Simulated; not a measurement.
# Sensitivity of the G0W0 gap of FeS2 (Marcasite)

A base run on FeS2 (Marcasite), then changed inputs.

Method: G0W0 on PBE, plane waves, PAW.

In doubt: one-shot GW on d or f shells is unsure, so the values of those runs are not to be relied on.

## 1. The structure

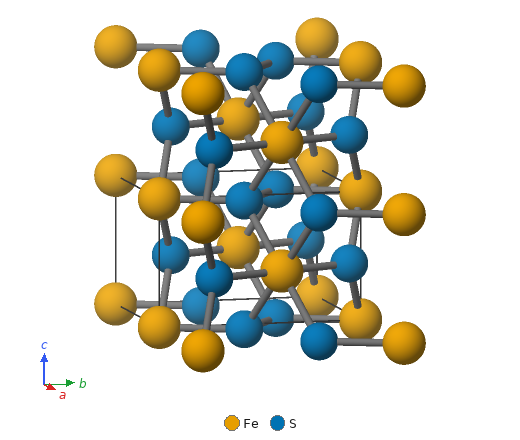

Start, viewed slightly off an axis; iron orange, sulfur blue. 2×1×2 cells are drawn. Some periodic images of atoms are drawn too.

The cell and positions come from the Crystallography Open Database and are kept as given unless a step says otherwise. The default PAW set here is soft_2. Its files were made with PBE.

## 2. The base run: 4×2×4 mesh, 243 empty bands, screening to 120 eV

G0W0 replaces the xc potential by the self-energy, built once from these orbitals. Only a window of levels is corrected, while the sums run over the empty bands that the input names.

Input file input.yaml:

```yaml
crystal:
  lattice:
    - [4.4446, 0.0, 0.0]
    - [0.0, 5.4246, 0.0]
    - [0.0, 0.0, 3.3864]
  atoms:
    - { symbol: Fe, position: [0.0, 0.0, 0.0] }
    - { symbol: Fe, position: [0.5, 0.5, 0.5] }
    - { symbol: S, position: [0.2004, 0.3787, 0.0] }
    - { symbol: S, position: [0.7996, 0.6213, 0.0] }
    - { symbol: S, position: [0.7004, 0.1213, 0.5] }
    - { symbol: S, position: [0.2996, 0.8787, 0.5] }
kpoints:
  mp_grid: { grid: [4, 2, 4] }
hamiltonian:
  xc: pbe
scf:
  occupations: { method: fixed }
gw:
  n_empty_bands: 243
  ecut_chi: 120
  qp_bands: [v2, c2]
  qp_kpoints: band_edges
  screening: { model: contour_deformation }
```

The run is started by

```console
$ dft run input.yaml --threads 3 --pin off --max-ram 92160MiB --backend cuda --events-out ev --progress --plain --runs-dir out --devices 1 --max-vram 13GiB
```

Numbers of over 12 decimals in the logs are rounded to 6 here.

The program printed:

```text
GPUs: using 1 of 1 available (devices: 1).
Engine: dft, x86_64-unknown-linux-gnu
Pseudopotentials: kind: paw
Pseudopotential: Fe, paw, valence charge 16, recommended cutoff 420 eV (normal), Fe.paw
Pseudopotential: S, paw, valence charge 6, recommended cutoff 420 eV (normal), S.paw
Functional definition: PBE
  parameter kappa = 0.804
  parameter beta = 0.066725
  exchange = pbe_x(kappa = kappa, mu = beta*pi^2/3)
  correlation = pbe_c(beta = beta)
device memory: the entry about to start is reckoned to put 1.3 GiB on a device that reports 44.4 GiB free (of which the cap on the GPU budget leaves the run 13.0 GiB)
GPU FFT provider: cuFFT
GPU libraries: cuBLAS 13.8.2, cuFFT 12.4.0, cuSOLVER 12.3.4
Crystal: 6 atoms, lattice volume = 81.647 Å³
Basis set: ecut = 420 eV, 1607 PW (Γ)
Bands: 34, of which v1, the nominal top of the filled ones, is band 28 counted from 1 (27 counted from 0)
Symmetry: 8 space group operations
Space group: Pnnm (ITA 58), of the structure as read, at distance tolerance 4.3e-5 Å
k-points: 18 of 32
Non-local potential: Fe, projectors of the file, l = 0: 3, l = 1: 2, l = 2: 3, l = 3: 1
Non-local potential: S, projectors of the file, l = 0: 2, l = 1: 2, l = 2: 2
PAW form: soft (Blöchl's): semilocal exchange-correlation on the pseudo side does not see the compensation charge
PAW one-centre angular grid: Fe, 590 points (default); XC on 64 Gauss nodes
PAW one-centre angular grid: S, 110 points (default); XC on 64 Gauss nodes
Initial density: superposition of atomic densities (neutral atoms: chi_scale 0, normalization atom), corrected by the library's trained network
Initial wavefunctions: pseudopotential atomic-orbital guess
GPU buffer pool allocated for 28800 grid points (all kernels)
GPU transforms: local potential and band sums: pruned to the plane-wave sphere, on 30×40×24
Functional: x = pbe(κ = 0.804, μ = 0.219515), c = pbe(β = 0.066725)
SCF iter   1: F=—  HF=-12572.385367 eV  |F-HF|=—  |Δ(HF+E_count)|=         —  Δρ=6.25e-3  dr2=9.04e-3  ethr=1.77e-3  ⟨swp⟩=4.7  Hψ=2163  notcnv=0  defer=66
preconditioner: auto → Resta (q_TF=auto, 2.562 Å⁻¹)  ε∞=13.1  [insulator: Δε(μ)=0.901 eV  Ē_g=7.468 eV  n_scr=20 (ndim 8)  ℏωp=26.0 eV  f_vac=0.000  ε∞_Penn≈13.1]
SCF iter   2: F=—  HF=-12572.381949 eV  |F-HF|=—  |Δ(HF+E_count)|=   3.42e-3  Δρ=3.36e-3  dr2=3.13e-3  ethr=1.61e-5  ⟨swp⟩=2.0  Hψ=1147  notcnv=0  defer=72
SCF iter   3: F=—  HF=-12572.383467 eV  |F-HF|=—  |Δ(HF+E_count)|=   1.52e-3  Δρ=4.55e-3  dr2=1.53e-2  ethr=5.59e-6  ⟨swp⟩=2.4  Hψ=1097  notcnv=0  defer=72  recentre
SCF iter   4: F=—  HF=-12572.381889 eV  |F-HF|=—  |Δ(HF+E_count)|=   1.58e-3  Δρ=5.82e-4  dr2=1.31e-4  ethr=5.59e-6  ⟨swp⟩=2.7  Hψ=972  notcnv=0  defer=69
[...]
NSCF: frozen V_eff on 18 k-points
G₀W₀ screening: q 1/18
[... further progress lines ...]
SCF converged after 8 iterations
Free energy (F): -12572.381899 eV
Harris-Foulkes:  -12572.381899 eV  (|F-HF|=2.16e-8)
Internal energy: -12572.381899 eV  (E = F + TS)
E sigma→0 (E₀):  -12572.381899 eV
Fermi energy:    12.477333 eV
--- Per-component energies (eV) ---
  E_band       = -491.616881
  E_kinetic    = 1145.298021
  E_local      = -6164.759696  (includes V_loc(G=0)·N_el)
  E_nonlocal   = 541.094170
  E_hartree    = 2628.918742
  E_xc         = -629.756793
  E_vxc        = -661.419061  (∫ρ·V_xc dr)
  E_paw        = -5128.941307  (= ΣΔE_a)
  E_vpaw       = -609.684963  (= ΣTr[D̂ρ^β])
  E_aug_tail   = 0.001691  (compensation charges beyond the density's cutoff)
  E_ewald      = -4964.236727
  E_smearing   = -0.000000  (= −TS)
  E_closure    = -0.000000  (closes the sum)
  Σ components = -12572.381899   (vs F -12572.381899, Δ=0.00e0)
--- Band table (eV; the first three rows and the last of 18) ---
  k-point 0: bands = [... 24 lower, 11.5304, 11.7522, 11.7988, 11.9763, 13.7286, 13.9173, 15.2869, 15.5776, ... 2 higher]
  k-point 1: bands = [... 24 lower, 11.5553, 11.5696, 12.3210, 12.4337, 14.0542, 14.1641, 14.2036, 14.9668, ... 2 higher]
  k-point 2: bands = [... 24 lower, 11.5871, 11.5871, 12.1223, 12.1223, 13.9601, 13.9601, 14.1521, 14.1521, ... 2 higher]
  k-point 17: bands = [... 24 lower, 11.8956, 11.8956, 12.1678, 12.1678, 14.1756, 14.1756, 14.5422, 14.5422, ... 2 higher]
--- G₀W₀: contour deformation, 7 samples at zero and on the imaginary axis and 1 off it, 32 q-points, 243 empty bands' worth ---
  eigenvalues of the whole cell's RPA ε∞ on this k-mesh (on a slab, of 1 + 4πα/V) = 18.5713, 20.0852, 20.7593; static W/v taken at q = 0 is 0.050829
  bands read: the sum over 271 bands ends inside a degenerate multiplet in 14 slots, whose members it reads at an even weight; the widest, k=2: bands 271 to 272 (counted from 1) at 1/2 each
  gw.qp_kpoints: band_edges: 18 of 18 stored k-points solved, in 1 pass; an edge of the gap read off the rows below is read off those points alone
    ik  band        ε_KS         Σx   Σc(E_QP)       V_xc       Z   E_QP_lin       E_QP  E_QP is
     0    27     11.7988   -33.8193     5.1885   -29.3413  0.6387    12.4933    12.5094  root
     0    28     11.9763   -30.7281     3.0346   -28.3801  0.6605    12.6524    12.6629  root
     0    29     13.7286   -11.5469    -3.8099   -15.5209  0.7528    13.8932    13.8928  root
     0    30     13.9173   -25.5849    -3.7672   -30.2418  0.6694    14.8320    14.8071  root
     1    27     12.3210   -33.5048     5.2942   -28.8268  0.6551    12.9272    12.9371  root
     1    28     12.4337   -33.5284     5.5681   -28.5386  0.6573    13.0030    13.0120  root
     1    29     14.0542   -23.9308    -4.3240   -29.0894  0.6716    14.9126    14.8887  root
     1    30     14.1641   -21.8210    -4.3592   -26.9080  0.6801    14.9094    14.8920  root
[...]
17    27     12.1678   -36.1975     6.7330   -30.1536  0.6332    12.8405    12.8568  root
    17    28     12.1678   -36.1975     6.7330   -30.1536  0.6332    12.8405    12.8568  root
    17    29     14.1756   -15.3526    -3.7883   -19.5500  0.7247    14.5885    14.5846  root
    17    30     14.1756   -15.3526    -3.7883   -19.5500  0.7247    14.5885    14.5846  root
```

It took 18 s on 1 × NVIDIA H100 80GB HBM3 (shared by 6 runs) with 3 threads of AMD EPYC 7R13 (Zen 3), shared host; peak memory 1.4 GiB.

Numbers from this step:

```
bands summed                                 : 271
RPA ε∞ on this mesh (eigenvalues)            : 18.57, 20.09, 20.76
plane waves in the screening matrix          : 225
q-points in the mesh                         : 32
G0W0 gap on the mesh                         : 0.8508 eV
k of the valence top                         : 0.25, 0, 0.25
k of the conduction bottom                   : 0, 0, 0
starting gap on the mesh                     : 0.8832 eV
Z at the valence top                         : 0.6616
Z at the conduction bottom                   : 0.7528
least direct G0W0 gap on the computed points : 1.230 eV
```

The gap on the mesh goes from 0.88 eV to 0.85 eV, a correction of −0.03 eV, though a band edge has moved to another state.

## 3. Variant: fewer bands

Changes to input.yaml since step 2:

```diff
@@ -19,4 +19,4 @@
 gw:
-  n_empty_bands: 243
-  ecut_chi: 120
+  n_empty_bands: 92
+  ecut_chi: 100
   qp_bands: [v2, c2]
```

The program printed:

```text
GPUs: using 1 of 1 available (devices: 1).
[...]
GPU FFT provider: cuFFT
GPU libraries: cuBLAS 13.8.2, cuFFT 12.4.0, cuSOLVER 12.3.4
Crystal: 6 atoms, lattice volume = 81.647 Å³
Basis set: ecut = 420 eV, 1607 PW (Γ)
Bands: 34, of which v1, the nominal top of the filled ones, is band 28 counted from 1 (27 counted from 0)
[... 1 set-up line as in the run before ...]
[...]
k-points: 18 of 32
[...]
GPU buffer pool allocated for 28800 grid points (all kernels)
[...]
SCF iter   1: F=—  HF=-12572.385367 eV  |F-HF|=—  |Δ(HF+E_count)|=         —  Δρ=6.25e-3  dr2=9.04e-3  ethr=1.77e-3  ⟨swp⟩=4.7  Hψ=2163  notcnv=0  defer=66
[...]
SCF iter   8: F=-12572.381899 eV  HF=-12572.381899 eV  |F-HF|=2.16e-8  |Δ(HF+E_count)|=  7.49e-10  Δρ=5.94e-6  dr2=2.60e-8  ethr=1.79e-10  ⟨swp⟩=7.8  Hψ=1985  notcnv=0
SCF 1 converged in 8 iterations: F = -12572.381899 eV  dr2 = 2.60e-8
[...]
NSCF: frozen V_eff on 18 k-points
[...]
G₀W₀ screening: q 1/18
[... further progress lines ...]
SCF converged after 8 iterations
Free energy (F): -12572.381899 eV
[...]
Internal energy: -12572.381899 eV  (E = F + TS)
E sigma→0 (E₀):  -12572.381899 eV
Fermi energy:    12.477333 eV
[...]
--- Band table (eV; the first three rows and the last of 18) ---
  k-point 0: bands = [... 24 lower, 11.5304, 11.7522, 11.7988, 11.9763, 13.7286, 13.9173, 15.2869, 15.5776, ... 2 higher]
  k-point 1: bands = [... 24 lower, 11.5553, 11.5696, 12.3210, 12.4337, 14.0542, 14.1641, 14.2036, 14.9668, ... 2 higher]
  k-point 2: bands = [... 24 lower, 11.5871, 11.5871, 12.1223, 12.1223, 13.9601, 13.9601, 14.1521, 14.1521, ... 2 higher]
  k-point 17: bands = [... 24 lower, 11.8956, 11.8956, 12.1678, 12.1678, 14.1756, 14.1756, 14.5422, 14.5422, ... 2 higher]
[...]
`?` marks the rows in doubt; gw_qp.tsv's column doubts and the gw_qp event give each row's grounds
[...]
0    27     11.7988   -33.8193     5.4306   -29.3413  0.6405    12.7248    12.7514  root
     0    28     11.9763   -30.7281     3.3007   -28.3801  0.6625    12.9108    12.9291  root
     0    29     13.7286   -11.5469    -3.4919   -15.5209  0.7546    14.2150    14.2107  root
     0    30     13.9173   -25.5849    -3.5278   -30.2418  0.6706    15.0971    15.0465  root
     1    27     12.3210   -33.5048     5.5424   -28.8268  0.6566    13.1671    13.1854  root
     1    28     12.4337   -33.5284     5.8136   -28.5386  0.6586    13.2404    13.2576  root
     1    29     14.0542   -23.9308    -4.0769   -29.0894  0.6728    15.1820    15.1358  root
     1    30     14.1641   -21.8210    -4.0987   -26.9080  0.6813    15.1896    15.1525  root
[...]
5    29     13.3606   -24.2521    -4.8262   -30.3138  0.6719    14.6457    14.5961  root ?
     5    30     13.3606   -24.2521    -4.8262   -30.3138  0.6719    14.6457    14.5961  root ?
[...]
17    27     12.1678   -36.1975     6.9641   -30.1536  0.6344    13.0606    13.0880  root
    17    28     12.1678   -36.1975     6.9641   -30.1536  0.6344    13.0606    13.0880  root
    17    29     14.1756   -15.3526    -3.4962   -19.5500  0.7263    14.8892    14.8767  root
    17    30     14.1756   -15.3526    -3.4962   -19.5500  0.7263    14.8892    14.8767  root
```

It took 12 s on 1 × NVIDIA H100 80GB HBM3 (shared by 6 runs) with 3 threads; peak memory 1.2 GiB.

Against the base:

```csv
setting,base,variant
empty bands,243,92
screening cutoff (eV),120,100
```

```csv
quantity,variant,base
starting gap on the mesh,0.883,0.883
G0W0 gap on the mesh,0.920,0.851
least direct G0W0 gap on the computed points,1.282,1.230
Z at the valence top,0.663,0.662
Z at the conduction bottom,0.755,0.753
```

## 4. Variant: wider window of levels

Changes to input.yaml since step 3:

```diff
@@ -19,6 +19,6 @@
 gw:
-  n_empty_bands: 92
+  n_empty_bands: 185
   ecut_chi: 100
-  qp_bands: [v2, c2]
-  qp_kpoints: band_edges
+  qp_bands: [v8, c6]
+  qp_kpoints: [[0, 0, 0]]
   screening: { model: contour_deformation }
```

The program printed:

```text
GPUs: using 1 of 1 available (devices: 1).
[...]
GPU FFT provider: cuFFT
GPU libraries: cuBLAS 13.8.2, cuFFT 12.4.0, cuSOLVER 12.3.4
Crystal: 6 atoms, lattice volume = 81.647 Å³
Basis set: ecut = 420 eV, 1607 PW (Γ)
Bands: 34, of which v1, the nominal top of the filled ones, is band 28 counted from 1 (27 counted from 0)
[... 1 set-up line as in the run before ...]
[...]
k-points: 18 of 32
[...]
GPU buffer pool allocated for 28800 grid points (all kernels)
[...]
SCF iter   1: F=—  HF=-12572.385367 eV  |F-HF|=—  |Δ(HF+E_count)|=         —  Δρ=6.25e-3  dr2=9.04e-3  ethr=1.77e-3  ⟨swp⟩=4.7  Hψ=2163  notcnv=0  defer=66
[...]
SCF iter   8: F=-12572.381899 eV  HF=-12572.381899 eV  |F-HF|=2.16e-8  |Δ(HF+E_count)|=  7.49e-10  Δρ=5.94e-6  dr2=2.60e-8  ethr=1.79e-10  ⟨swp⟩=7.8  Hψ=1985  notcnv=0
SCF 1 converged in 8 iterations: F = -12572.381899 eV  dr2 = 2.60e-8
[...]
G₀W₀ screening: q 1/18
[... further progress lines ...]
SCF converged after 8 iterations
Free energy (F): -12572.381899 eV
[...]
Internal energy: -12572.381899 eV  (E = F + TS)
E sigma→0 (E₀):  -12572.381899 eV
Fermi energy:    12.477333 eV
[...]
--- Band table (eV; the first three rows and the last of 18) ---
  k-point 0: bands = [... 24 lower, 11.5304, 11.7522, 11.7988, 11.9763, 13.7286, 13.9173, 15.2869, 15.5776, ... 2 higher]
  k-point 1: bands = [... 24 lower, 11.5553, 11.5696, 12.3210, 12.4337, 14.0542, 14.1641, 14.2036, 14.9668, ... 2 higher]
  k-point 2: bands = [... 24 lower, 11.5871, 11.5871, 12.1223, 12.1223, 13.9601, 13.9601, 14.1521, 14.1521, ... 2 higher]
  k-point 17: bands = [... 24 lower, 11.8956, 11.8956, 12.1678, 12.1678, 14.1756, 14.1756, 14.5422, 14.5422, ... 2 higher]
[...]
0    21      9.0905   -18.2687     2.7408   -15.3247  0.7387     8.8867     8.8873  root
     0    22     10.8913   -18.9558     2.4298   -16.3540  0.7389    10.7187    10.7192  root
     0    23     11.1102   -29.7990     5.7766   -24.5525  0.6150    11.6233    11.6402  root
     0    24     11.4068   -31.6003     4.4616   -27.8799  0.6378    12.1280    12.1479  root
     0    25     11.5304   -31.9511     5.3068   -27.3068  0.6314    12.1761    12.1928  root
     0    26     11.7522   -33.8985     5.3028   -29.3492  0.6396    12.4878    12.5057  root
     0    27     11.7988   -33.8193     5.2444   -29.3413  0.6421    12.5473    12.5652  root
     0    28     11.9763   -30.7281     3.1121   -28.3801  0.6639    12.7281    12.7405  root
     0    29     13.7286   -11.5469    -3.7187   -15.5209  0.7539    13.9851    13.9840  root
     0    30     13.9173   -25.5849    -3.6735   -30.2418  0.6722    14.9342    14.9007  root
     0    31     15.2869   -12.1585    -4.4606   -16.9753  0.7223    15.6468    15.6431  root
     0    32     15.5776   -20.2553    -5.3180   -26.2843  0.6427    16.2705    16.2886  root
     0    33     15.8491   -19.1238    -5.9029   -25.6953  0.6625    16.5060    16.5176  root
     0    34     16.1658   -21.8156    -4.8712   -27.4151  0.6601    16.8795    16.8941  root
```

Elapsed: 13 s, on 1 × NVIDIA H100 80GB HBM3 (shared by 6 runs) with 3 threads; peak memory 1.2 GiB.

Absolute levels on the run's own zero. QP, by row:

```csv
k index,band,KS (eV),Sigma_x (eV),Sigma_c (eV),Vxc (eV),Z,QP linearised (eV),QP (eV),source,doubts
0,21,9.091,-18.27,2.741,-15.32,0.7387,8.887,8.887,root,
0,22,10.89,-18.96,2.43,-16.35,0.7389,10.72,10.72,root,
0,23,11.11,-29.8,5.777,-24.55,0.615,11.62,11.64,root,
0,24,11.41,-31.6,4.462,-27.88,0.6378,12.13,12.15,root,
0,25,11.53,-31.95,5.307,-27.31,0.6314,12.18,12.19,root,
0,26,11.75,-33.9,5.303,-29.35,0.6396,12.49,12.51,root,
0,27,11.8,-33.82,5.244,-29.34,0.6421,12.55,12.57,root,
0,28,11.98,-30.73,3.112,-28.38,0.6639,12.73,12.74,root,
0,29,13.73,-11.55,-3.719,-15.52,0.7539,13.99,13.98,root,
0,30,13.92,-25.58,-3.674,-30.24,0.6722,14.93,14.9,root,
0,31,15.29,-12.16,-4.461,-16.98,0.7223,15.65,15.64,root,
0,32,15.58,-20.26,-5.318,-26.28,0.6427,16.27,16.29,root,
0,33,15.85,-19.12,-5.903,-25.7,0.6625,16.51,16.52,root,
0,34,16.17,-21.82,-4.871,-27.42,0.6601,16.88,16.89,root,
```

Against the base:

```csv
setting,base,variant
empty bands,243,185
screening cutoff (eV),120,100
levels asked,v2 to c2,v8 to c6
points asked,band edges,"[[0, 0, 0]]"
```

## 5. What came out

```
base                   : 0.85 eV, 18 s
fewer bands            : 0.92 eV, 12 s
wider window of levels : direct gap at the listed points 1.24 eV, 13 s
```

**Reading.** Fewer bands: the gap moves by +0.07 eV; such settings are too crude to quote. The variant differs from the base in empty bands and screening cutoff together, so the change can't be laid to one of them. Wider window of levels: only the listed points were computed; the least direct gap there is 1.24 eV, with empty bands, screening cutoff, levels asked and points asked changed against the base. All runs here use a coarse mesh and modest cutoffs; they test settings and are not final values. The 4×2×4 mesh is coarse for this cell (its supercell is 11 Å along the shortest edge). The RPA ε∞ on it, from the PBE start, is 18.57, 20.09 and 20.76; such meshes misread the long-range screening, most where the gap is narrow. The runs have no spin polarisation. For a closed low-spin shell that is the natural state; where a d or f shell is open it is a constraint, and the gap is then not the crystal's own. With d states at the gap, one-shot GW leans hard on its start.

[Paths, hosts, dates, memory and timing lines, banners, echoed tables and standing remarks are left out of the program output.]

[Logs are printed without paths, hosts, clocks, repeated set-up lines and the standing remarks that a program may print on its own settings, such as how far it seeks lower states.]

[Runs of the session that timed out or met a known fault of the program may be left out.]

[Cells called generated may have been cut or substituted from an entry of the Crystallography Open Database or the Materials Project.]

[Hosts, paths, dates, database ids (printed as entryN), source tags and the programs' standing remarks are cut or masked in the printed files.]
